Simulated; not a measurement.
# C2H5NOS: single points with varied inputs

Aim: run C2H5NOS under a spread of inputs, and see what each costs and gives.

The runs use an electronic-structure code, Gaussian basis; the settings change from run to run.

## Step 1: The geometry

The geometry comes from an earlier relaxation with PBE0-D4 in a triple-zeta def2 set; it is a stationary point, not always the lowest conformer.

SMILES `CSC(=N)O`, 10 atoms, charge 0, spin multiplicity 1.

Atoms are counted from 1 here; the program's logs count them from 0.

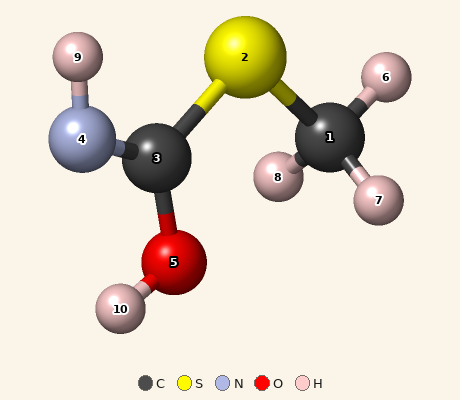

The geometry (carbon dark grey, sulfur yellow, nitrogen light blue, oxygen red, hydrogen pink); atoms are numbered from 1 in the order of the file.

Coordinates:

```
C     0.3463   -0.3401    1.6529
S    -0.0487   -1.2220    0.1356
C    -0.2167    0.0631   -1.0507
N    -0.4982   -0.0983   -2.2702
O    -0.0154    1.2920   -0.5510
H     0.4589   -1.1111    2.4160
H     1.2795    0.2104    1.5532
H    -0.4602    0.3336    1.9344
H    -0.6256   -1.0734   -2.5183
H    -0.1367    1.8947   -1.2989
```

## Step 2: RPBE/6-31++G**

Set apart from the defaults: D3(BJ) dispersion.

File in.yaml:

```yaml
crystal:
  periodic: [false, false, false]
  atoms:
    - {symbol: C, position_ang: [0.346345, -0.340121, 1.652936]}
    - {symbol: S, position_ang: [-0.048665, -1.222047, 0.135616]}
    - {symbol: C, position_ang: [-0.216747, 0.063056, -1.050708]}
    - {symbol: N, position_ang: [-0.498235, -0.098348, -2.270230]}
    - {symbol: O, position_ang: [-0.015444, 1.291980, -0.550959]}
    - {symbol: H, position_ang: [0.458939, -1.111118, 2.416022]}
    - {symbol: H, position_ang: [1.279470, 0.210381, 1.553169]}
    - {symbol: H, position_ang: [-0.460249, 0.333619, 1.934437]}
    - {symbol: H, position_ang: [-0.625630, -1.073353, -2.518340]}
    - {symbol: H, position_ang: [-0.136683, 1.894749, -1.298943]}
basis:
  gaussian: {orbitals: "6-31++G**"}
hamiltonian: {xc: {name: RPBE}, dispersion: d3bj}
output: {forces: true}
```

Run with:

```console
$ dft run in.yaml --threads 4 --pin off --events-out ev --progress --plain --max-ram 10444MiB
```

Standard output (excerpt; [...] marks lines left out):

```text
Functional definition: RPBE
  name "RPBE"
  cite "Hammer, Hansen & Nørskov, Phys. Rev. B 59, 7413 (1999) doi:10.1103/PhysRevB.59.7413"
  cite "Perdew, Burke & Ernzerhof, Phys. Rev. Lett. 77, 3865 (1996) doi:10.1103/PhysRevLett.77.3865"
[...]
1295 factors; their error is unknown
[...]
mean field -16526.86852978 eV, -607.3512161555 hartree, gradient 5.5e-5 eV, S^2 0.000000; 0 other end points of the search recorded, 0 dependent functions left out
[...]
reference -16526.86860297 eV, -607.3512188454 hartree; 24, 24 occupied and 105, 105 virtual orbitals, 1295 factors
Total energy: -16528.02679043 eV, -607.3937814492 hartree
Atom 0 at     0.346345    -0.340121     1.652936 Å, force     0.055108     0.089191     0.222611 eV/Å
Atom 1 at    -0.048665    -1.222047     0.135616 Å, force    -0.062830    -0.704095    -0.056216 eV/Å
Atom 2 at    -0.216747     0.063056    -1.050708 Å, force     0.135260    -0.331572     0.720382 eV/Å
Atom 3 at    -0.498235    -0.098348    -2.270230 Å, force    -0.330903     0.174522    -1.555615 eV/Å
Atom 4 at    -0.015444     1.291980    -0.550959 Å, force     0.261465     0.650712     0.966175 eV/Å
Atom 5 at     0.458939    -1.111118     2.416022 Å, force     0.038058    -0.213533     0.242688 eV/Å
Atom 6 at     1.279470     0.210381     1.553169 Å, force     0.285965     0.178205    -0.023295 eV/Å
Atom 7 at    -0.460249     0.333619     1.934437 Å, force    -0.242640     0.215777     0.092656 eV/Å
Atom 8 at    -0.625630    -1.073353    -2.518340 Å, force    -0.062962    -0.445085    -0.135488 eV/Å
Atom 9 at    -0.136683     1.894749    -1.298943 Å, force    -0.076521     0.385879    -0.473900 eV/Å
Dipole moment:     0.086385     0.064839     0.375305 e Å
```

It took 1.2 s on 4 threads of Arm Neoverse V2, shared host.

Largest force 1.600 eV/Å, dipole 1.88 D.

## Step 3: revPBE0/x2c-TZVPPall

Set apart from the defaults: multiplicity 3, restricted open-shell orbitals, coordinates scaled by 1.05.

File in.yaml:

```yaml
crystal:
  periodic: [false, false, false]
  atoms:
    - {symbol: C, position_ang: [0.363662, -0.357127, 1.735582]}
    - {symbol: S, position_ang: [-0.051098, -1.283149, 0.142396]}
    - {symbol: C, position_ang: [-0.227584, 0.066209, -1.103244]}
    - {symbol: N, position_ang: [-0.523147, -0.103265, -2.383741]}
    - {symbol: O, position_ang: [-0.016216, 1.356579, -0.578507]}
    - {symbol: H, position_ang: [0.481886, -1.166674, 2.536823]}
    - {symbol: H, position_ang: [1.343443, 0.220900, 1.630827]}
    - {symbol: H, position_ang: [-0.483262, 0.350300, 2.031159]}
    - {symbol: H, position_ang: [-0.656912, -1.127021, -2.644257]}
    - {symbol: H, position_ang: [-0.143517, 1.989486, -1.363890]}
basis:
  gaussian: {orbitals: x2c-TZVPPall}
magnetization: {spin_polarized: false, initial_magnetization: 2}
hamiltonian: {xc: {name: revPBE0}}
```

The command is unchanged.

Standard output (excerpt; [...] marks lines left out):

```text
Functional definition: revPBE0
  name "revPBE0"
  cite "Zhang & Yang, Phys. Rev. Lett. 80, 890 (1998) doi:10.1103/PhysRevLett.80.890"
  cite "Adamo & Barone, J. Chem. Phys. 110, 6158 (1999) doi:10.1063/1.478522"
  cite "Perdew, Burke & Ernzerhof, Phys. Rev. Lett. 77, 3865 (1996) doi:10.1103/PhysRevLett.77.3865"
[...]
1268 factors; their error is unknown
[...]
mean field -16553.87545706 eV, -608.3437024272 hartree, gradient 3.9e-6 eV, S^2 2.000000; 10 other end points of the search recorded, 0 dependent functions left out
reference -16553.87549323 eV, -608.3437037562 hartree; 25, 23 occupied and 211, 213 virtual orbitals, 1268 factors
Total energy: -16553.87549323 eV, -608.3437037562 hartree
Relativity: scalar
```

It took 25 s on 4 threads of Arm Neoverse V2, shared host; peak memory 1.1 GiB.

## Step 4: wB97M-V/def2-mTZVP

File in.yaml:

```yaml
crystal:
  periodic: [false, false, false]
  atoms:
    - {symbol: C, position_ang: [0.346345, -0.340121, 1.652936]}
    - {symbol: S, position_ang: [-0.048665, -1.222047, 0.135616]}
    - {symbol: C, position_ang: [-0.216747, 0.063056, -1.050708]}
    - {symbol: N, position_ang: [-0.498235, -0.098348, -2.270230]}
    - {symbol: O, position_ang: [-0.015444, 1.291980, -0.550959]}
    - {symbol: H, position_ang: [0.458939, -1.111118, 2.416022]}
    - {symbol: H, position_ang: [1.279470, 0.210381, 1.553169]}
    - {symbol: H, position_ang: [-0.460249, 0.333619, 1.934437]}
    - {symbol: H, position_ang: [-0.625630, -1.073353, -2.518340]}
    - {symbol: H, position_ang: [-0.136683, 1.894749, -1.298943]}
basis:
  gaussian: {orbitals: def2-mTZVP}
hamiltonian: {xc: {name: wB97M-V}}
```

Same command.

Standard output (excerpt; [...] marks lines left out):

```text
Functional definition: wB97M-V
  name "wB97M-V"
  cite "Mardirossian & Head-Gordon, J. Chem. Phys. 144, 214110 (2016) doi:10.1063/1.4952647"
  cite "Becke, J. Chem. Phys. 107, 8554 (1997) doi:10.1063/1.475007"
  cite "Vydrov & Van Voorhis, J. Chem. Phys. 133, 244103 (2010) doi:10.1063/1.3521275"
  # Of w^i u^j: cxij and so on, Table III.
[...]
  gx(w, u) = 1 - cx + cx01*u + cx10*w
  gss(w, u) = css00 + css04*u^4 + css10*w + css20*w^2 + css43*w^4*u^3
  gos(w, u) = cos00 + cos10*w + (cos20 + cos21*u)*w^2 + (cos60 + cos61*u)*w^6
[...]
      + integral(e_c_pw_mod_opposite_spin*gos(b97_w_opposite, b97_u_opposite)) + vv10(b, c)
1104 factors; their error is unknown
308 factors; integrals over basis functions are off by at most 9.7e-6 eV
[...]
mean field -16526.96395114 eV, -607.3547228258 hartree, gradient 7.2e-5 eV, S^2 0.000000; 0 other end points of the search recorded, 0 dependent functions left out
reference -16526.96399443 eV, -607.3547244167 hartree; 24, 24 occupied and 94, 94 virtual orbitals, 1104 factors
Total energy: -16526.96399443 eV, -607.3547244167 hartree
```

Run time: 3.7 s. Hardware: 4 threads of Arm Neoverse V2, shared host; peak memory 0.3 GiB.

## Step 5: B2PLYP/6-31G*

Options: multiplicity 3, coordinates scaled by 1.25, the search for lower states set to full.

File in.yaml:

```yaml
crystal:
  periodic: [false, false, false]
  atoms:
    - {symbol: C, position_ang: [0.432931, -0.425151, 2.066170]}
    - {symbol: S, position_ang: [-0.060831, -1.527558, 0.169519]}
    - {symbol: C, position_ang: [-0.270934, 0.078820, -1.313385]}
    - {symbol: N, position_ang: [-0.622794, -0.122934, -2.837787]}
    - {symbol: O, position_ang: [-0.019305, 1.614975, -0.688698]}
    - {symbol: H, position_ang: [0.573673, -1.388898, 3.020027]}
    - {symbol: H, position_ang: [1.599337, 0.262976, 1.941461]}
    - {symbol: H, position_ang: [-0.575311, 0.417024, 2.418047]}
    - {symbol: H, position_ang: [-0.782038, -1.341691, -3.147925]}
    - {symbol: H, position_ang: [-0.170854, 2.368436, -1.623678]}
basis:
  gaussian: {orbitals: "6-31G*"}
magnetization: {spin_polarized: true, initial_magnetization: 2}
hamiltonian: {xc: {name: B2PLYP}}
scf: {lower_state_search: full}
output: {forces: true}
```

Same command.

Standard output (excerpt; [...] marks lines left out):

```text
Functional definition: B2PLYP
  name "B2PLYP"
  cite "Grimme, J. Chem. Phys. 124, 034108 (2006) doi:10.1063/1.2148954"
  cite "Becke, Phys. Rev. A 38, 3098 (1988) doi:10.1103/PhysRevA.38.3098"
  cite "Lee, Yang & Parr, Phys. Rev. B 37, 785 (1988) doi:10.1103/PhysRevB.37.785"
[...]
880 factors; integrals over basis functions are off by at most 1.1e-3 eV
[...]
mean field -16497.76965382 eV, -606.2818521881 hartree, gradient 4.6e-6 eV, S^2 2.297324; 12 other end points of the search recorded, 0 dependent functions left out
9 core orbitals not correlated: weight in the atoms' cores, before any rotation towards them, 1.000 or more for the frozen orbitals, at most 0.000 for the correlated occupied ones
reference -16497.76980685 eV, -606.2818578117 hartree; 16, 14 occupied and 64, 66 virtual orbitals, 880 factors
second order -26.51753728 eV of doubles, -0.00000000 eV of singles
[...]
Atom 0 at     0.432931    -0.425151     2.066170 Å, force     0.417160     0.412489     1.765224 eV/Å
Atom 1 at    -0.060831    -1.527558     0.169519 Å, force     0.764154     1.097206     3.135250 eV/Å
Atom 2 at    -0.270934     0.078820    -1.313385 Å, force    -0.758456     2.442692    -4.216843 eV/Å
Atom 3 at    -0.622794    -0.122934    -2.837787 Å, force     0.858757    -1.946828     4.537831 eV/Å
Atom 4 at    -0.019305     1.614975    -0.688698 Å, force    -1.440606    -0.863091    -6.224815 eV/Å
Atom 5 at     0.573673    -1.388898     3.020027 Å, force    -0.510843     3.231027    -3.375686 eV/Å
Atom 6 at     1.599337     0.262976     1.941461 Å, force    -4.064224    -2.416639     0.126125 eV/Å
Atom 7 at    -0.575311     0.417024     2.418047 Å, force     3.381978    -2.944249    -1.505828 eV/Å
Atom 8 at    -0.782038    -1.341691    -3.147925 Å, force     0.757469     4.231628     1.996542 eV/Å
Atom 9 at    -0.170854     2.368436    -1.623678 Å, force     0.594611    -3.244236     3.762200 eV/Å
Dipole moment:     0.061779    -0.067575     0.308208 e Å
```

Wall time 17 s (4 threads of Arm Neoverse V2, shared host); peak memory 0.31 GiB.

Largest force 6.447 eV/Å, dipole 1.54 D, ⟨S²⟩ 2.297. The spin excess of 0.30 shows a contaminated determinant.

## Step 6: revPBE0/6-31++G**

Options: D4 dispersion.

File in.yaml:

```yaml
crystal:
  periodic: [false, false, false]
  atoms:
    - {symbol: C, position_ang: [0.346345, -0.340121, 1.652936]}
    - {symbol: S, position_ang: [-0.048665, -1.222047, 0.135616]}
    - {symbol: C, position_ang: [-0.216747, 0.063056, -1.050708]}
    - {symbol: N, position_ang: [-0.498235, -0.098348, -2.270230]}
    - {symbol: O, position_ang: [-0.015444, 1.291980, -0.550959]}
    - {symbol: H, position_ang: [0.458939, -1.111118, 2.416022]}
    - {symbol: H, position_ang: [1.279470, 0.210381, 1.553169]}
    - {symbol: H, position_ang: [-0.460249, 0.333619, 1.934437]}
    - {symbol: H, position_ang: [-0.625630, -1.073353, -2.518340]}
    - {symbol: H, position_ang: [-0.136683, 1.894749, -1.298943]}
basis:
  gaussian: {orbitals: "6-31++G**"}
hamiltonian: {xc: {name: revPBE0}, dispersion: d4}
output: {forces: true}
```

The command is unchanged.

Standard output (excerpt; [...] marks lines left out):

```text
Functional definition: revPBE0
  name "revPBE0"
  cite "Zhang & Yang, Phys. Rev. Lett. 80, 890 (1998) doi:10.1103/PhysRevLett.80.890"
  cite "Adamo & Barone, J. Chem. Phys. 110, 6158 (1999) doi:10.1063/1.478522"
  cite "Perdew, Burke & Ernzerhof, Phys. Rev. Lett. 77, 3865 (1996) doi:10.1103/PhysRevLett.77.3865"
[...]
1163 factors; integrals over basis functions are off by at most 8.8e-4 eV
[...]
mean field -16523.31170947 eV, -607.2205054202 hartree, gradient 2.6e-5 eV, S^2 0.000000; 0 other end points of the search recorded, 0 dependent functions left out
[...]
reference -16523.31178293 eV, -607.2205081198 hartree; 24, 24 occupied and 105, 105 virtual orbitals, 1163 factors
Total energy: -16523.80926917 eV, -607.2387904018 hartree
Atom 0 at     0.346345    -0.340121     1.652936 Å, force     0.037768     0.075238     0.148181 eV/Å
Atom 1 at    -0.048665    -1.222047     0.135616 Å, force    -0.030727    -0.398194    -0.009179 eV/Å
Atom 2 at    -0.216747     0.063056    -1.050708 Å, force     0.055263    -0.026187     0.254829 eV/Å
Atom 3 at    -0.498235    -0.098348    -2.270230 Å, force    -0.141344    -0.014219    -0.632831 eV/Å
Atom 4 at    -0.015444     1.291980    -0.550959 Å, force     0.052856     0.276850     0.149001 eV/Å
Atom 5 at     0.458939    -1.111118     2.416022 Å, force     0.013724    -0.032605     0.073215 eV/Å
Atom 6 at     1.279470     0.210381     1.553169 Å, force     0.074582     0.056383     0.019988 eV/Å
Atom 7 at    -0.460249     0.333619     1.934437 Å, force    -0.050897     0.065368     0.047598 eV/Å
Atom 8 at    -0.625630    -1.073353    -2.518340 Å, force    -0.012480    -0.057756    -0.037941 eV/Å
Atom 9 at    -0.136683     1.894749    -1.298943 Å, force     0.001254     0.055122    -0.012860 eV/Å
Dipole moment:     0.087692     0.059455     0.383207 e Å
```

Wall time 1.7 s (4 threads of Arm Neoverse V2, shared host); peak memory 0.27 GiB.

Largest force 0.649 eV/Å, dipole 1.91 D.

(Continued in part 2 of 2.)
